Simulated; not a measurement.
## Single-point calculation, with input and output: MgO

MgO (Cm, 8 atoms in the cell), computed with DFT PBEsol, scalar-relativistic, plane waves, PAW, PAW set soft_1, no spin polarisation.

The structure derives from a Materials Project entry. Figures and captions count atoms from 1; the log counts them from 0 in places.

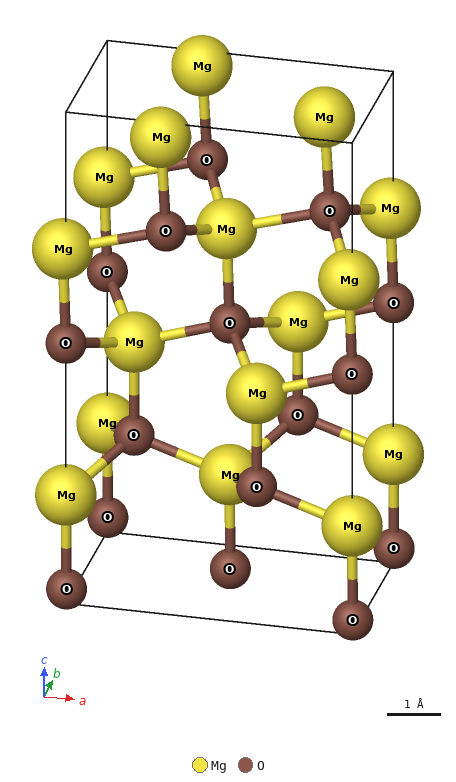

Figure 1. The structure as given in the input (ball-and-stick view of the cell 2 times as large as that of the calculation, set on its symmetry axes, seen at an oblique angle). An atom can appear more than once, as a periodic image. Near neighbours in the periodic cell (some may lie outside the picture): Mg has 4 O at 1.91 to 2.13 Å; O has 4 Mg at 1.91 to 2.13 Å.

## Input
```yaml
crystal:
  lattice:
    - [3.255403447, 0.0, 0.0]
    - [-1.6277017235, 2.8192620847, 0.0]
    - [0.0, 0.0, 10.4160299547]
  atoms:
    - { symbol: Mg, position: [0.331239436, 0.6624788721, 0.9695925587] }
    - { symbol: Mg, position: [-3.90134e-05, -7.80268e-05, 0.2209429155] }
    - { symbol: Mg, position: [-0.0111723997, -0.0223447995, 0.7209429155] }
    - { symbol: Mg, position: [0.6664367033, 0.3328734066, 0.4695925587] }
    - { symbol: O, position: [0.3505364165, 0.7010728329, 0.7799203897] }
    - { symbol: O, position: [0.0008015854, 0.0016031707, 0.5295423161] }
    - { symbol: O, position: [0.0026285782, 0.0052571565, 0.0295423161] }
    - { symbol: O, position: [0.666595632, 0.333191264, 0.2799203897] }
basis:
  ecutwfc: 520.0
kpoints:
  mp_grid: { grid: [9, 9, 4] }
hamiltonian:
  xc: pbesol
  pseudopotentials: { kind: paw, paw: { folder: soft_1 } }
scf:
  occupations: { method: gaussian, width: 0.05 }
output:
  forces: true
  stress: true
  eigenvalues: true
  write_density: true
  write_potential: true
  elf: true
  volumetric_format: npy
```

Hardware: 2 threads of Arm Neoverse N1, 98 GiB of memory available, shared host.

Command:
```bash
dft run input.yaml --threads 2 --pin off --max-ram 4096MiB --backend cpu --events-out ev --progress --plain --runs-dir out
```

## The program's output
```
Warning: [file] the record states the generating functional pbe (its physics header spells it `PBE`), which answers neither for hamiltonian.xc's functional nor for the pbesol family's — results may be inconsistent (PPs are generated against a specific XC)
Warning: [file] the record states the generating functional pbe (its physics header spells it `PBE`), which answers neither for hamiltonian.xc's functional nor for the pbesol family's — results may be inconsistent (PPs are generated against a specific XC)
Engine: dft, aarch64-unknown-linux-gnu
Pseudopotentials: kind: paw
Pseudopotential: Mg, paw, valence charge 10, recommended cutoff 420 eV (normal), [file]
Pseudopotential: O, paw, valence charge 6, recommended cutoff 420 eV (normal), [file]
Functional definition: PBEsol
  exchange = pbesol_x
  correlation = pbesol_c
Crystal: 8 atoms, lattice volume = 95.597 Å³
Basis set: ecut = 520 eV, 2535 PW (Γ), exchange–correlation on 50×50×160 points (8 copies of the dense FFT grid, shifted against one another)
Bands: 40, of which v1, the nominal top of the filled ones, is band 32 counted from 1 (31 counted from 0)
Symmetry: 2 space group operations
Space group: Cm (ITA 8), of the structure as read, at distance tolerance 4.6e-5 Å
k-points: 95 of 324 (time reversal used)
Non-local potential: Mg, projectors of the file, l = 0: 3, l = 1: 2, l = 2: 1
Non-local potential: O, projectors of the file, l = 0: 2, l = 1: 2, l = 2: 1
PAW form: soft (Blöchl's): semilocal exchange-correlation on the pseudo side does not see the compensation charge
PAW frozen core: Mg, regenerated for the run's functional, and the local potential with it (the file was generated under x = pbe(κ = 0.804, μ = 0.2195149727645171), c = pbe(β = 0.06672455060314922))
PAW frozen core: O, regenerated for the run's functional, and the local potential with it (the file was generated under x = pbe(κ = 0.804, μ = 0.2195149727645171), c = pbe(β = 0.06672455060314922))
PAW one-centre angular grid: Mg, 110 points (default); XC on 64 Gauss nodes
PAW one-centre angular grid: O, 110 points (default); XC on 64 Gauss nodes
Initial density: superposition of atomic densities (chi_scale 0.1, normalization cell, long waves kept (reshape's long-wave potential 0.00 eV rms))
Initial wavefunctions: pseudopotential atomic-orbital guess
Functional: x = pbesol(κ = 0.804, μ = 0.12345679012345678), c = pbesol(β = 0.046)
SCF iter   1: F=—  HF=-9902.982003 eV  |F-HF|=—  |Δ(HF+E_count)|=         —  Δρ=6.75e-2  dr2=3.40e0  ethr=3.10e-3  ⟨swp⟩=6.4  Hψ=17080  notcnv=0  defer=2
preconditioner: auto → Resta (q_TF=auto, 2.552 Å⁻¹)  ε∞=3.3  [insulator: Δε(μ)=3.568 eV  Ē_g=14.128 eV  σ=0.050 eV  W_gap=1.00  n_scr=38 (ndim 8)  ℏωp=21.5 eV  f_vac=0.000  D(μ)=0.00/eV (n_scr^D=0)  ε∞_Penn≈3.3]
SCF iter   2: F=—  HF=-9902.415327 eV  |F-HF|=—  |Δ(HF+E_count)|=   5.67e-1  Δρ=3.54e-2  dr2=1.17e0  ethr=3.10e-3  ⟨swp⟩=2.8  Hψ=7574  notcnv=0  defer=361
SCF iter   3: F=—  HF=-9902.311316 eV  |F-HF|=—  |Δ(HF+E_count)|=   1.04e-1  Δρ=5.90e-3  dr2=4.32e-2  ethr=1.82e-3  ⟨swp⟩=3.0  Hψ=6496  notcnv=0  defer=361
SCF iter   4: F=—  HF=-9902.314972 eV  |F-HF|=—  |Δ(HF+E_count)|=   3.66e-3  Δρ=1.40e-3  dr2=1.41e-3  ethr=6.75e-5  ⟨swp⟩=3.0  Hψ=6842  notcnv=0  defer=361
SCF iter   5: F=—  HF=-9902.316594 eV  |F-HF|=—  |Δ(HF+E_count)|=   1.62e-3  Δρ=2.63e-4  dr2=4.80e-5  ethr=2.21e-6  ⟨swp⟩=2.0  Hψ=4579  notcnv=0  defer=361
SCF iter   6: F=—  HF=-9902.316691 eV  |F-HF|=—  |Δ(HF+E_count)|=   9.68e-5  Δρ=6.47e-5  dr2=2.52e-6  ethr=7.51e-8  ⟨swp⟩=2.0  Hψ=5102  notcnv=0  defer=361
SCF iter   7: F=—  HF=-9902.316695 eV  |F-HF|=—  |Δ(HF+E_count)|=   3.52e-6  Δρ=1.15e-5  dr2=1.18e-7  ethr=3.93e-9  ⟨swp⟩=2.1  Hψ=5142  notcnv=0  defer=361
SCF iter   8: F=-9902.316695 eV  HF=-9902.316695 eV  |F-HF|=8.91e-9  |Δ(HF+E_count)|=   7.78e-8  Δρ=4.50e-6  dr2=1.30e-8  ethr=1.56e-10  ⟨swp⟩=15.3  Hψ=30626  notcnv=0
SCF 1 converged in 8 iterations: F = -9902.316695 eV  dr2 = 1.30e-8
  greatest PAW one-centre occupation: 1.000 electrons in one spin orbital (limit 2), on the Mg atom at site 2 (counted from 0), in its partial waves of l = 0
```

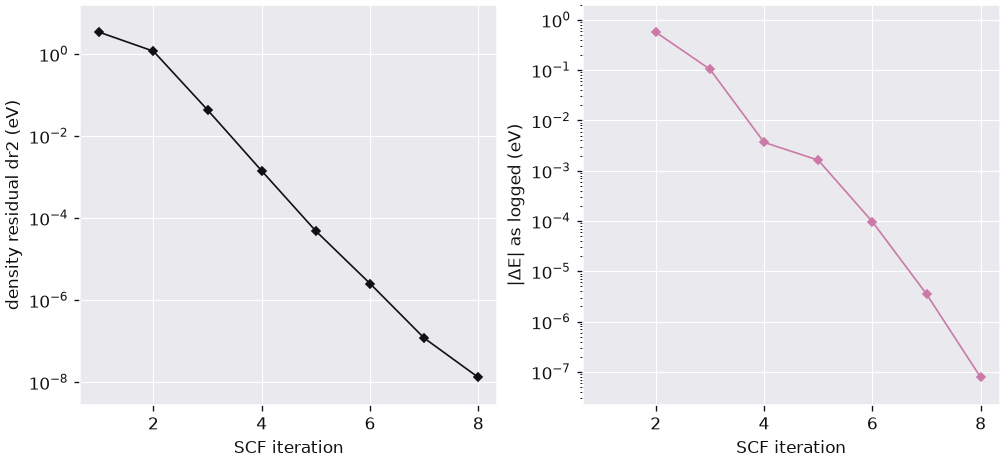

Figure 2. Convergence of the self-consistent field: density residual dr2 and size of the energy change against the SCF iteration. The residual falls at every step.

```
SCF converged after 8 iterations
Free energy (F): -9902.316695 eV
Harris-Foulkes:  -9902.316695 eV  (|F-HF|=8.91e-9)
Internal energy: -9902.316695 eV  (E = F + TS)
E sigma→0 (E₀):  -9902.316695 eV
Fermi energy:    6.265325 eV
--- Per-component energies (eV) ---
  E_band       = -1347.395757
  E_kinetic    = 964.002322
  E_local      = -7844.523987  (includes V_loc(G=0)·N_el)
  E_nonlocal   = 991.967782
  E_hartree    = 2692.011975
  E_xc         = -393.917899
  E_vxc        = -507.136625  (∫ρ·V_xc dr)
  E_paw        = -1784.194190  (= ΣΔE_a)
  E_vpaw       = -335.731069  (= ΣTr[D̂ρ^β])
  E_aug_tail   = 0.000849  (compensation charges beyond the density's cutoff)
  E_ewald      = -4528.040147
  E_core_change = 0.376601  (= ΣΔE_core)
  E_smearing   = -0.000000  (= −TS)
  E_closure    = 0.000000  (closes the sum)
  Σ components = -9902.316695   (vs F -9902.316695, Δ=0.00e0)
--- Forces (eV/Å), atoms counted from 1 ---
  atom   1  Mg     0.00000000     0.28187312    -0.02888003
  atom   2  Mg     0.00000000     0.00449278    -0.00134699
  atom   3  Mg     0.00000000     1.08516662    -0.19497980
  atom   4  Mg     0.00000000     0.02757550    -0.00307942
  atom   5  O      0.00000000    -1.10150594     0.20772518
  atom   6  O      0.00000000    -0.06774668     0.00836239
  atom   7  O      0.00000000    -0.23620401     0.01081419
  atom   8  O      0.00000000     0.00636339     0.00143554
  max |Σ_I F_I| component: 5.11e-5 eV/Å
--- Stress (GPa, compression-positive) ---
        2.152709       0.000000       0.000000
        0.000000      -0.870060      -0.982456
        0.000000      -0.982466       0.127316
  P = ⅓ Tr σ = 0.4700 GPa (4.700 kbar)
--- Band table (eV; the first three rows and the last of 95) ---
  k-point 0: bands = ["-66.6816", "-66.6800", "-66.6785", "-66.6630", "-33.6639", "-33.6458", "-33.6377", "-33.6284", "-33.6252", "-33.6228", "-33.6216", "-33.6187", "-33.6176", "-33.6168", "-33.6097", "-33.5845", "-11.3692", "-11.0239", "-11.0103", "-10.6376", "1.4057", "2.5887", "2.6509", "4.1067", "4.1975", "4.2396", "4.2799", "4.3078", "4.3421", "4.4035", "4.4335", "4.5488", "7.9818", "10.3188", "10.4405", "13.0471", "14.2434", "17.2390", "17.7003", "18.8047"]
  k-point 1: bands = ["-66.6816", "-66.6800", "-66.6784", "-66.6630", "-33.6626", "-33.6502", "-33.6340", "-33.6286", "-33.6252", "-33.6229", "-33.6217", "-33.6188", "-33.6176", "-33.6166", "-33.6103", "-33.5845", "-11.3433", "-11.1549", "-10.8753", "-10.6676", "1.4885", "2.1165", "3.2016", "4.1100", "4.2015", "4.2242", "4.2664", "4.2977", "4.3275", "4.3545", "4.3958", "4.4665", "8.2272", "9.5763", "11.1803", "12.6500", "14.6722", "16.4000", "18.6135", "18.8724"]
  k-point 2: bands = ["-66.6816", "-66.6801", "-66.6784", "-66.6630", "-33.6603", "-33.6543", "-33.6311", "-33.6290", "-33.6252", "-33.6228", "-33.6217", "-33.6190", "-33.6175", "-33.6164", "-33.6109", "-33.5845", "-11.2704", "-11.2669", "-10.7531", "-10.7507", "1.7299", "1.7323", "3.7943", "3.8056", "4.1138", "4.2067", "4.2117", "4.2569", "4.3486", "4.3629", "4.3834", "4.4547", "8.8171", "8.8319", "11.9415", "11.9545", "15.4601", "15.4818", "19.0249", "19.1295"]
  k-point 94: bands = ["-66.6794", "-66.6786", "-66.6770", "-66.6613", "-33.6557", "-33.6545", "-33.6482", "-33.6460", "-33.6409", "-33.6348", "-33.6322", "-33.6316", "-33.6278", "-33.6246", "-33.6140", "-33.6087", "-10.7328", "-10.7244", "-10.5063", "-10.5023", "2.0617", "2.0788", "2.1756", "2.1893", "3.2499", "3.2712", "3.5351", "3.6068", "3.7159", "3.7184", "4.2282", "4.2829", "11.7243", "11.7933", "12.3784", "12.4259", "14.9441", "15.0276", "15.8064", "15.9320"]
```

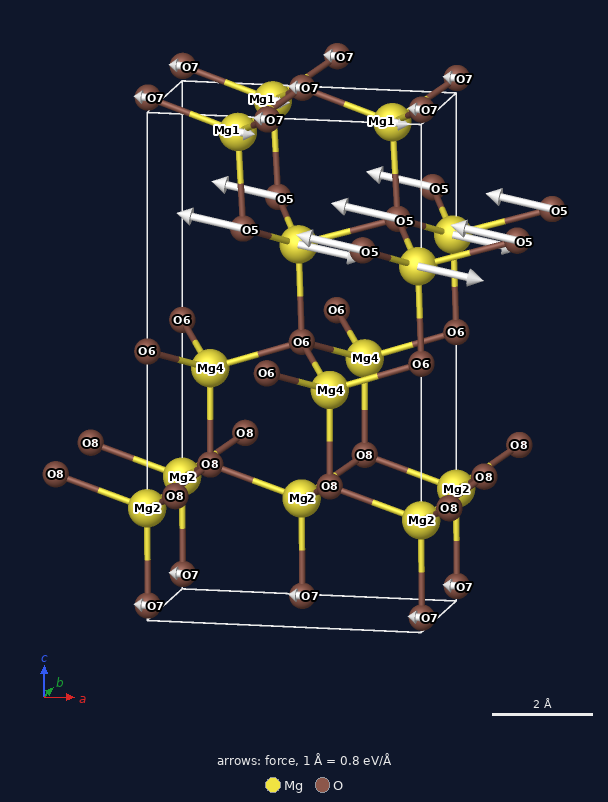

Figure 3. Forces on the atoms as white arrows (ball-and-stick view of the cell 2 times as large as that of the calculation, set on its symmetry axes, seen slightly off an axis; bonded neighbours outside the cell are drawn too; atoms are numbered from 1 in the order of the input); the smallest are left out. The largest act on O5 (1.12 eV/Å); Mg3 (1.10 eV/Å). The geometry is not a stationary point of this energy.

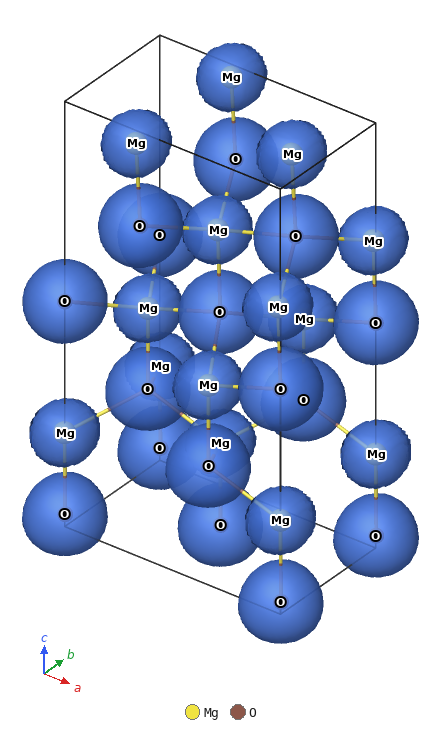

Figure 4. Isosurface of the valence pseudo-density at 0.6 e/Å³ (blue), seen at an oblique angle. Sticks mark near contacts. The outline is the cell set on symmetry axes. At this value the density breaks into separate islands; it holds about 80 % of the electrons treated as valence (semicore included). It is pinched off along the Mg–O (1.91 Å), Mg–O (1.96 Å) and Mg–O (2.13 Å) contacts. On the grid the lowest density along these lines, outside the cores, is 0.42 e/Å³ (Mg–O, 1.91 Å), 0.39 e/Å³ (Mg–O, 1.96 Å) and 0.27 e/Å³ (Mg–O, 2.13 Å). Core electrons are frozen (PAW), so the fields are smoothed inside the atomic spheres.

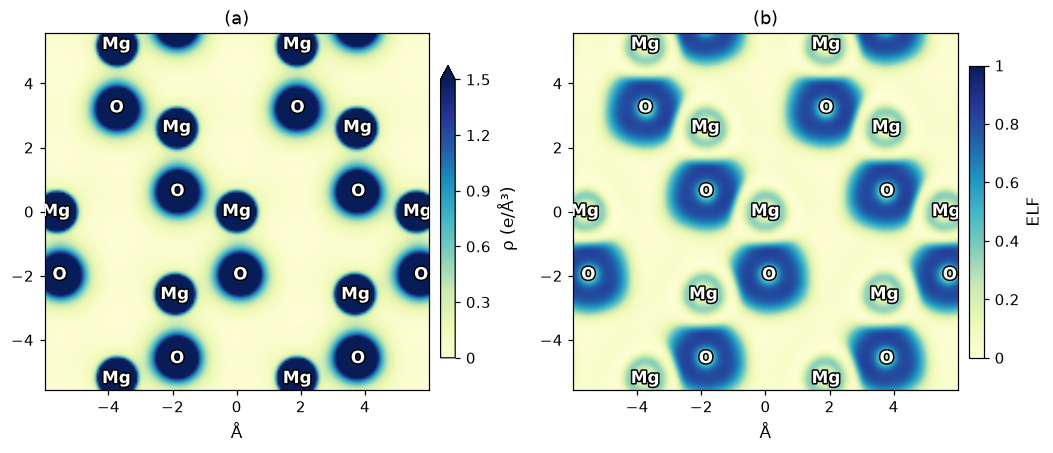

Figure 5. (a) valence electron density; (b) ELF on the (010) plane of the conventional cell. Atoms in the plane: Mg and O. Mg–O (1.98 Å): the density is about 0.46 e/Å³ at the midpoint; the ELF is about 0.40 at the midpoint. Mg–O (2.13 Å): ρ is about 0.32 e/Å³ halfway; the ELF is about 0.35 at the midpoint. Away from the nuclei the density in this plane falls to 0.02 e/Å³ at its lowest.

## Summary

- outcome: converged
- space group (tolerance 0.01 Å): Cm (8)
- electrons treated: 64
- free energy: −9902.3167 eV
- Fermi energy: 6.265 eV
- gap on the k-point mesh: 3.43 eV
- pressure: 0.47 GPa
- largest force (length of the vector): 1.121 eV/Å
- wall time: 53 s (CPU time 1.7 min)
- peak memory: 0.57 GiB

The program warns: the PAW datasets were made with another functional.
